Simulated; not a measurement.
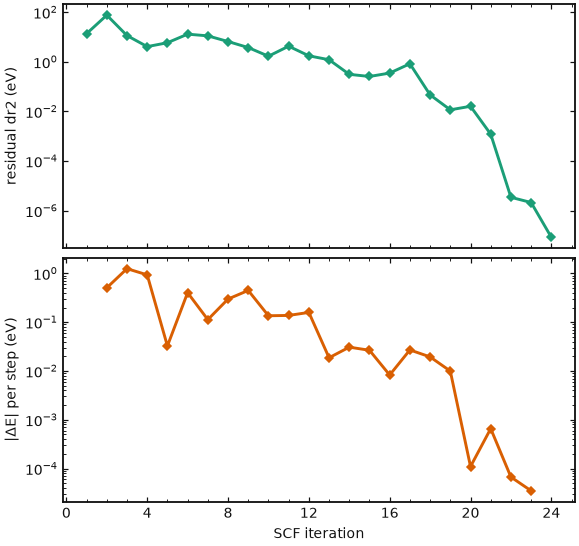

The plot shows the SCF iterations of a calculation: density residual dr2, step-to-step change of the Harris–Foulkes energy. Energy differences below 3 × 10⁻⁶ eV aren't drawn. The starting density is a sum of atomic densities corrected by a trained network.

La3F (4 atoms in the cell), run with an electronic-structure code.

```
crystal:
  lattice:
    - [-2.0711559617, 2.0711559617, 7.0397852445]
    - [2.0711559617, -2.0711559617, 7.0397852445]
    - [2.0711559617, 2.0711559617, -7.0397852445]
  atoms:
    - { symbol: La, position: [0.75, 0.25, 0.5] }
    - { symbol: La, position: [0.25, 0.75, 0.5] }
    - { symbol: La, position: [0.5, 0.5, 0.0] }
    - { symbol: F, position: [0.0, 0.0, 0.0] }
basis:
  ecutwfc: 420
kpoints:
  mp_grid: { grid: [1, 1, 1] }
hamiltonian:
  xc: pbe
scf:
  occupations: { method: gaussian, width: 0.1 }
  max_iter: 100
output:
  forces: true
  eigenvalues: true
  stress: true
```

Launched with:
```bash
dft run input.yaml --threads 1 --pin off --max-ram 2560MiB --backend cpu --events-out ev --progress --plain --runs-dir out
```

> How did this run end?

The run converged; it took 24 iterations. The residual falls unevenly and jumps up by a factor of two or more 4 times on the way down.

> Is anything amiss with this input?

The input holds a fault (one k-point for a small cell). The SCF closed all the same, which doesn't make the results meaningful for the real system.

Cost: the run behind this (4 atoms in its input) took 3.1 s of wall time on one thread of AMD EPYC (Zen 3), with a peak memory of 0.32 GiB. The host was shared, so the time is rough. The program was a development build.
